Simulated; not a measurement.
**Zr$_{2}$Ga: single-point calculation**

- system: Zr$_{2}$Ga (I4/mcm, 6 atoms in the cell)
- method: DFT PBEsol, scalar-relativistic, plane waves, PAW, no spin polarisation

The structure derives from an entry of the Crystallography Open Database. It belongs to a series of runs on one base structure; here: the database's cell and atoms. Figures and captions count atoms from 1; the log counts them from 0 in places.

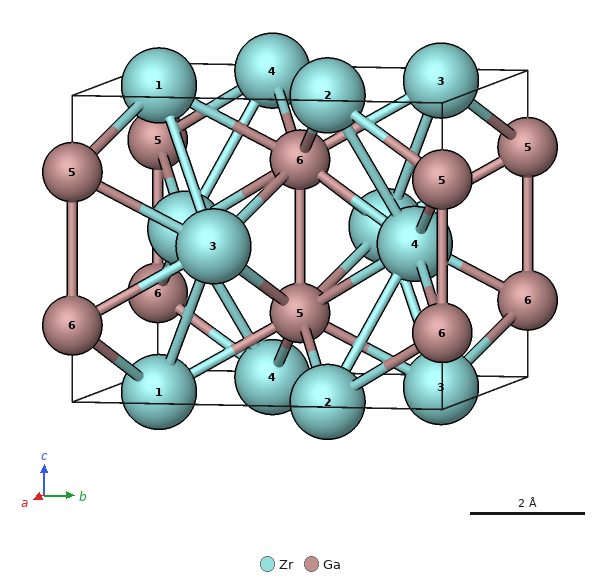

Fig. 1: The structure as given in the input (ball-and-stick view of the cell 2 times as large as that of the calculation, set on its symmetry axes, seen at an oblique angle; atoms are numbered from 1 in the order of the input). An atom can appear more than once, as a periodic image.

### The input
```yaml
crystal:
  lattice:
    - [-3.354, 3.354, 2.7185]
    - [3.354, -3.354, 2.7185]
    - [3.354, 3.354, -2.7185]
  atoms:
    - { symbol: Zr, position: [0.1543, 0.6543, 0.8086] }
    - { symbol: Zr, position: [0.6543, 0.8457, 0.5] }
    - { symbol: Zr, position: [0.8457, 0.3457, 0.1914] }
    - { symbol: Zr, position: [0.3457, 0.1543, 0.5] }
    - { symbol: Ga, position: [0.75, 0.75, 0.0] }
    - { symbol: Ga, position: [0.25, 0.25, 0.0] }
basis:
  ecutwfc: 420
kpoints:
  mp_grid: { grid: [8, 8, 8] }
hamiltonian:
  xc: pbesol
scf:
  occupations: { method: gaussian, width: 0.1 }
output:
  forces: true
  stress: true
  eigenvalues: true
  populations: true
  write_density: true
  write_potential: true
  elf: true
  volumetric_format: npy
```

Run on 1 thread of Arm Neoverse V1, 24 GiB of memory available, shared host.

Launch command:
```bash
dft run input.yaml --threads 1 --pin off --max-ram 2560MiB --backend cpu --events-out ev --progress --plain --runs-dir out
```

### The program's output
```
Engine: dft, aarch64-unknown-linux-gnu
Pseudopotentials: kind: paw
Pseudopotential: Zr, paw, valence charge 12, recommended cutoff 420 eV (normal), Zr.paw
Pseudopotential: Ga, paw, valence charge 13, recommended cutoff 420 eV (normal), Ga.paw
Functional definition: PBEsol
  exchange = pbesol_x
  correlation = pbesol_c
Crystal: 6 atoms, lattice volume = 122.325 Å³
Basis set: ecut = 420 eV, 2369 PW (Γ), exchange–correlation on 80×80×80 points (8 copies of the dense FFT grid, shifted against one another)
Bands: 45, of which v1, the nominal top of the filled ones, is band 37 counted from 1 (36 counted from 0)
Symmetry: 16 space group operations
Space group: I4/mcm (ITA 140), of the structure as read, at distance tolerance 5.0e-5 Å
k-points: 59 of 512
Non-local potential: Zr, projectors of the file, l = 0: 3, l = 1: 2, l = 2: 2, l = 3: 2
Non-local potential: Ga, projectors of the file, l = 0: 2, l = 1: 2, l = 2: 3, l = 3: 1
PAW form: soft (Blöchl's): semilocal exchange-correlation on the pseudo side does not see the compensation charge
PAW frozen core: Zr, regenerated for the run's functional, and the local potential with it (the file was generated under x = pbe(κ = 0.804, μ = 0.2195149727645171), c = pbe(β = 0.06672455060314922))
PAW frozen core: Ga, regenerated for the run's functional, and the local potential with it (the file was generated under x = pbe(κ = 0.804, μ = 0.2195149727645171), c = pbe(β = 0.06672455060314922))
PAW one-centre angular grid: Zr, 590 points (default); XC on 64 Gauss nodes
PAW one-centre angular grid: Ga, 590 points (default); XC on 64 Gauss nodes
Initial density: superposition of atomic densities (neutral atoms: chi_scale 0, normalization atom), corrected by the library's trained network
Initial wavefunctions: pseudopotential atomic-orbital guess
Functional: x = pbesol(κ = 0.804, μ = 0.12345679012345678), c = pbesol(β = 0.046)
SCF iter   1: F=—  HF=-24003.964492 eV  |F-HF|=—  |Δ(HF+E_count)|=         —  Δρ=3.80e-3  dr2=1.15e-2  ethr=1.77e-3  ⟨swp⟩=5.4  Hψ=10355  notcnv=0
preconditioner: auto → Kerker (q_TF=auto, 2.509 Å⁻¹)  [metal: Δε(μ)=0.007 eV  Ē_g=16.356 eV  σ=0.100 eV  W_gap=0.04  n_scr=34 (ndim 8)  ℏωp=27.3 eV  f_vac=0.000  D(μ)=4.98/eV (n_scr^D=46)]
SCF iter   2: F=—  HF=-24003.962803 eV  |F-HF|=—  |Δ(HF+E_count)|=   1.69e-3  Δρ=2.02e-3  dr2=3.76e-3  ethr=1.56e-5  ⟨swp⟩=2.0  Hψ=4513  notcnv=0
SCF iter   3: F=—  HF=-24003.962708 eV  |F-HF|=—  |Δ(HF+E_count)|=   9.53e-5  Δρ=8.67e-4  dr2=7.32e-4  ethr=5.09e-6  ⟨swp⟩=2.0  Hψ=3269  notcnv=0
SCF iter   4: F=—  HF=-24003.962366 eV  |F-HF|=—  |Δ(HF+E_count)|=   3.42e-4  Δρ=1.83e-4  dr2=3.28e-5  ethr=9.89e-7  ⟨swp⟩=2.0  Hψ=3772  notcnv=0
SCF iter   5: F=—  HF=-24003.962359 eV  |F-HF|=—  |Δ(HF+E_count)|=   6.56e-6  Δρ=3.80e-5  dr2=1.16e-6  ethr=4.43e-8  ⟨swp⟩=2.0  Hψ=3635  notcnv=0
SCF iter   6: F=-24003.962359 eV  HF=-24003.962359 eV  |F-HF|=3.05e-8  |Δ(HF+E_count)|=   6.01e-8  Δρ=9.26e-6  dr2=9.03e-8  ethr=1.35e-10  ⟨swp⟩=10.1  Hψ=18507  notcnv=0
SCF 1 converged in 6 iterations: F = -24003.962359 eV  dr2 = 9.03e-8
  greatest PAW one-centre occupation: 0.996 electrons in one spin orbital (limit 2), on the Zr atom at site 2 (counted from 0), in its partial waves of l = 0
SCF converged after 6 iterations
Free energy (F): -24003.962359 eV
Harris-Foulkes:  -24003.962359 eV  (|F-HF|=3.05e-8)
Internal energy: -24003.937634 eV  (E = F + TS)
E sigma→0 (E₀):  -24003.949997 eV
Entropy (-TS):   -0.024725 eV (-4.121 meV/atom)
Fermi energy:    13.015797 eV
--- Per-component energies (eV) ---
  E_band       = -375.251783
  E_kinetic    = 1563.230811
  E_local      = -6146.590539  (includes V_loc(G=0)·N_el)
  E_nonlocal   = 1171.163697
  E_hartree    = 2526.638659
  E_xc         = -781.534653
  E_vxc        = -880.838297  (∫ρ·V_xc dr)
  E_paw        = -15491.493413  (= ΣΔE_a)
  E_vpaw       = -1135.492914  (= ΣTr[D̂ρ^β])
  E_aug_tail   = -0.000129  (compensation charges beyond the density's cutoff)
  E_ewald      = -6847.740904
  E_core_change = 2.388837  (= ΣΔE_core)
  E_smearing   = -0.024725  (= −TS)
  E_closure    = 0.000000  (closes the sum)
  Σ components = -24003.962359   (vs F -24003.962359, Δ=0.00e0)
--- Forces (eV/Å), atoms counted from 1 ---
  atom   1  Zr    -0.03476994    -0.03476994     0.00000000
  atom   2  Zr     0.03476994    -0.03476994     0.00000000
  atom   3  Zr     0.03476994     0.03476994     0.00000000
  atom   4  Zr    -0.03476994     0.03476994    -0.00000000
  atom   5  Ga     0.00000000     0.00000000     0.00000000
  atom   6  Ga     0.00000000    -0.00000000     0.00000000
  max |Σ_I F_I| component: 2.08e-17 eV/Å
--- Stress (GPa, compression-positive) ---
       -3.699714       0.000000       0.000000
        0.000000      -3.699714       0.000000
        0.000000       0.000000      -3.499629
  P = ⅓ Tr σ = -3.6330 GPa (-36.330 kbar)
--- Band table (eV; the first three rows and the last of 59) ---
  k-point 0: bands = ["-35.2661", "-35.2002", "-35.1309", "-35.1309", "-13.5985", "-13.5750", "-13.3722", "-13.3722", "-13.3321", "-13.3321", "-13.2695", "-13.2469", "-13.2095", "-12.9626", "-12.9088", "-12.9088", "-1.0209", "-0.8823", "-0.8823", "-0.7340", "-0.7128", "-0.7117", "-0.6930", "-0.6689", "-0.6689", "-0.5799", "4.7009", "8.6261", "10.7744", "11.1600", "11.4062", "11.4062", "12.1174", "12.2085", "12.2085", "12.5243", "12.5243", "12.7461", "14.5916", "14.6677", "15.1440", "15.2516", "15.2516", "16.4177", "16.4177"]
  k-point 1: bands = ["-35.2630", "-35.1998", "-35.1345", "-35.1309", "-13.5887", "-13.5829", "-13.3754", "-13.3714", "-13.3558", "-13.3326", "-13.2401", "-13.2211", "-13.2167", "-12.9671", "-12.9295", "-12.9092", "-1.0206", "-0.8835", "-0.8797", "-0.7339", "-0.7147", "-0.7112", "-0.6944", "-0.6690", "-0.6680", "-0.5790", "4.7986", "8.6850", "10.3641", "10.9105", "11.6693", "11.6837", "12.0668", "12.1178", "12.1903", "12.4485", "12.5963", "12.7578", "14.6211", "14.7492", "15.0743", "15.1101", "15.1291", "16.3860", "16.6185"]
  k-point 2: bands = ["-35.2550", "-35.1978", "-35.1446", "-35.1309", "-13.5985", "-13.5548", "-13.4277", "-13.3647", "-13.3338", "-13.3312", "-13.2493", "-13.2129", "-13.1535", "-12.9808", "-12.9782", "-12.9104", "-1.0200", "-0.8864", "-0.8731", "-0.7338", "-0.7195", "-0.7101", "-0.6975", "-0.6692", "-0.6662", "-0.5767", "5.0592", "8.8401", "9.7394", "10.6293", "11.4502", "11.9697", "12.1436", "12.1443", "12.2419", "12.3941", "12.6694", "12.7582", "14.6388", "14.8369", "14.8514", "14.9871", "15.1415", "16.3999", "16.8489"]
  k-point 58: bands = ["-35.2064", "-35.1863", "-35.1680", "-35.1680", "-13.6112", "-13.5844", "-13.4348", "-13.3632", "-13.3061", "-13.3061", "-13.2135", "-13.1415", "-13.0480", "-13.0480", "-13.0273", "-13.0273", "-1.0171", "-0.8708", "-0.8708", "-0.7429", "-0.7304", "-0.7091", "-0.7046", "-0.6654", "-0.6654", "-0.5678", "6.1162", "9.2905", "9.7210", "9.8320", "9.8320", "11.8659", "11.9998", "11.9998", "12.6206", "12.6480", "13.2195", "13.5296", "13.8819", "13.8819", "14.6960", "14.8308", "15.1487", "15.1487", "16.9013"]
--- Löwdin populations: 6 sites ---
  site symbol       q [e]
     0     Zr     11.5892
     1     Zr     11.5892
     2     Zr     11.5892
     3     Zr     11.5892
     4     Ga     13.6979
     5     Ga     13.6979
  spilling = 0.003345 (of n_electrons = 74.000000)
```

### File populations.tsv
```
# site	symbol	l	j	q
# orbitals = lowdin
# n_electrons = 74.000000
# spilling = 0.003345
0	Zr	0_4S	-	1.925025
0	Zr	0_5S	-	0.587965
0	Zr	1_4P	-	5.973386
0	Zr	2_4D	-	3.102811
1	Zr	0_4S	-	1.925025
1	Zr	0_5S	-	0.587965
1	Zr	1_4P	-	5.973386
1	Zr	2_4D	-	3.102811
2	Zr	0_4S	-	1.925025
2	Zr	0_5S	-	0.587965
2	Zr	1_4P	-	5.973386
2	Zr	2_4D	-	3.102811
3	Zr	0_4S	-	1.925025
3	Zr	0_5S	-	0.587965
3	Zr	1_4P	-	5.973386
3	Zr	2_4D	-	3.102811
4	Ga	0_4S	-	1.159057
4	Ga	1_4P	-	2.566454
4	Ga	2_3D	-	9.972359
5	Ga	0_4S	-	1.159057
5	Ga	1_4P	-	2.566454
5	Ga	2_3D	-	9.972359
```

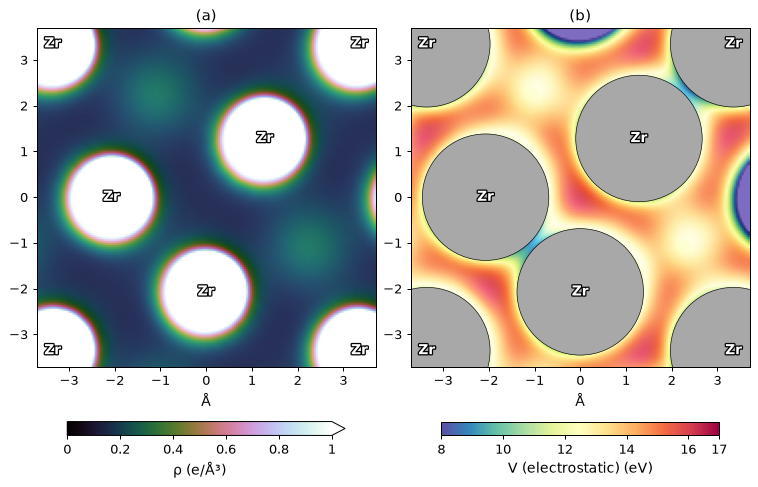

Fig. 2: (a) valence charge density (pseudo); (b) electrostatic potential (local pseudopotential plus Hartree) felt by an electron on the (001) plane of the conventional cell. Grey discs, where drawn, cover atomic cores. The section cuts through Zr sites. Zr–Zr (2.93 Å): the density is about 0.2 e/Å³ at the midpoint. Away from the nuclei the density in this plane falls to 0.13 e/Å³ at its lowest. Outside the cores the potential energy rises away from the atoms and is highest about 1.9 Å from the nearest atoms; outside the discs it spans about 7 eV, and its zero is arbitrary. Core electrons are frozen (PAW), so the fields are smoothed inside the atomic spheres.

### Results in brief

| quantity | value |
| --- | --- |
| outcome | converged |
| space group (tolerance 0.01 Å) | I4/mcm (140) |
| electrons treated | 74 |
| free energy | −24003.9624 eV |
| Fermi energy | 13.016 eV |
| gap on the k-point mesh | none (metallic) |
| pressure | −3.63 GPa |
| largest force (length of the vector) | 0.049 eV/Å |
| wall time | 27 s |
| peak memory | 0.53 GiB |
